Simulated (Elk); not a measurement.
Start from this file.

```
La Te
1.0
     6.35713    0.00000    0.00000
     0.00000    6.35713    0.00000
     0.00000    0.00000    6.35713
La Te
4 4
Direct
  0.00000 0.00000 0.00000
  0.00000 0.50000 0.50000
  0.50000 0.00000 0.50000
  0.50000 0.50000 0.00000
  0.50000 0.00000 0.00000
  0.50000 0.50000 0.50000
  0.00000 0.00000 0.50000
  0.00000 0.50000 0.00000
```

Question: Interpret the file: composition, symmetry and coordination.

Answer: The solid is LaTe. Space group Fm-3m (No. 225), lattice face-centred cubic. In terms of structure types, this is rock salt (NaCl type). The cell holds 8 atoms (4 La, 4 Te), Z = 4. The La atoms are each bonded to six Te in an octahedral arrangement at 3.18 Å. The coordination shell of Te holds six La in an octahedral arrangement at 3.18 Å. The bonds build a three-dimensional framework.

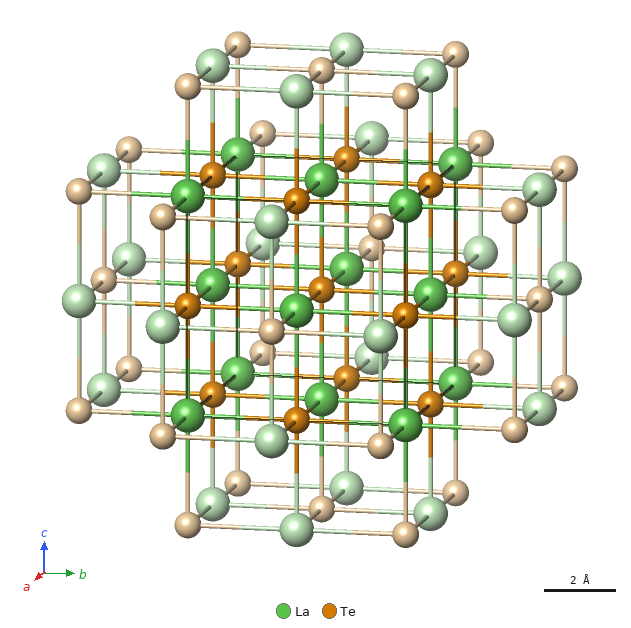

Crystal structure, ball-and-stick style, seen slightly off an axis. One conventional unit cell is outlined, and atoms on its boundary appear in each equivalent place. Outside the box, the atoms bonded to those within are drawn, in fainter colours. Colours: lanthanum green, tellurium orange.

The model was built from a structure as deposited in the Crystallography Open Database. The cell was then strained or its atoms displaced on purpose. It went into a calculation with Elk.

The Elk run behind this (2 atoms in its input) took 40 s (wall time) on one thread (processor not recorded). The command was `OMP_NUM_THREADS=1 elk`.
